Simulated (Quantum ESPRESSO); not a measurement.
# How the valence spectrum of 1H-WS₂ monolayer changes with photon energy

1H-WS₂ monolayer; a = 3.183 Å in the plane. Computed with PBEsol in Quantum ESPRESSO (a plane-wave cutoff of 544 eV and 12 × 12 × 1 k-points). Each shell's density of states is weighted with its atomic cross section and its angular factor (linearly polarised light, analyser at 30°) and broadened (Gaussian of 0.35 eV, Lorentzian of 0.2 eV growing by 0.08 eV per eV of depth). Atoms further below the surface count less.

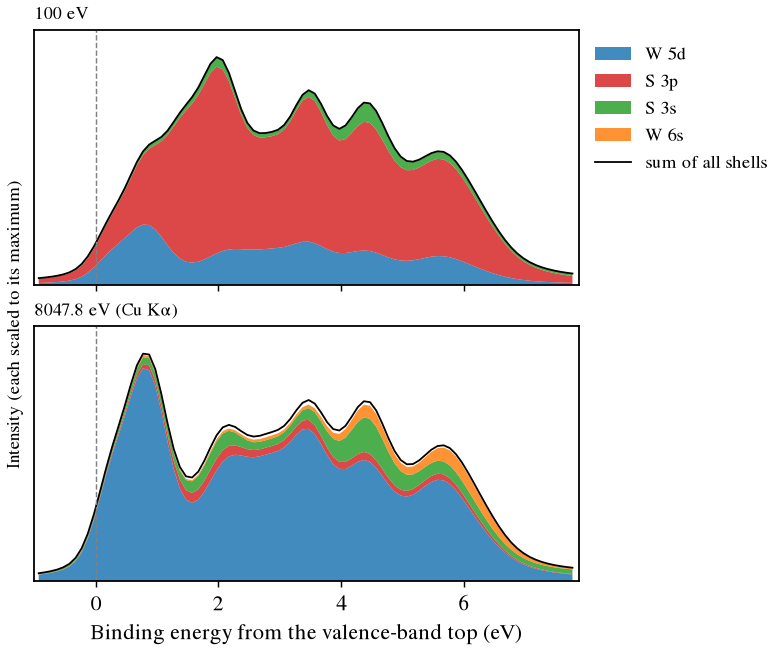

At 100 eV the plotted intensity is mostly S 3p (72 %) with W 5d (22 %). At 8047.8 eV the plotted intensity is mostly W 5d (79 %). The share of W 5d grows the most on going to the higher photon energy. Between 100 and 8047.8 eV the cross section per electron falls by a factor of 150000 for S 3p and of 3800 for W 5d. Another strong line lies outside the plot: S 3s at 12.6 eV.

The levels are Kohn–Sham ones, so measured peaks can lie elsewhere, and satellites and background are missing. Spin–orbit coupling is left out; with W it would split and shift some states.

Wall times in the study that this comes from, which may hold more runs than are used here (PBEsol, WS2, 3 atoms, k-mesh 12×12×1, cutoff 544.2 eV), all on 4 MPI ranks of Intel Xeon 6975P-C (Granite Rapids), shared host:

| program | run | wall time |
| --- | --- | --- |
| Quantum ESPRESSO's pw.x | SCF | 18 s |
| Quantum ESPRESSO's projwfc.x | projections | 1.6 s |

Each time is that of one step. Some steps read the files of earlier runs, which need not all be listed here.

[This study's Quantum ESPRESSO runs used version 7.5.]
